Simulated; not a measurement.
# Zone-centre vibrations of CsBr

CsBr (space group Pm3̄m, No. 221), a = 4.389 Å. The modes were computed with PBE by linear response, at the computed lattice constants. Each line is drawn with a width of 4 cm⁻¹, chosen for the plot; the lines are those of transverse modes, and the longitudinal ones of polar modes lie higher.

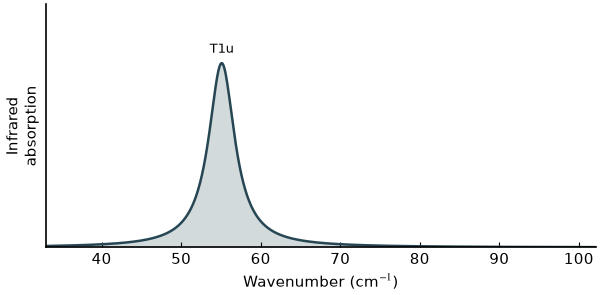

With two atoms in the primitive cell there are 3 optical modes. The two transverse ones lie at 55.1 cm⁻¹; the longitudinal one is lifted by its electric field. The vibrations raise the dielectric constant from 2.93 (electrons alone) to 9.61. By the Lyddane–Sachs–Teller relation the longitudinal partner of the single infrared mode then lies at 100 cm⁻¹.

The run (DFPT phonons, PBE, CsBr, 2 atoms, k-mesh 6×6×6, cutoff 420 eV) took 6.6 s on 4 threads of Arm Neoverse V2, shared host.
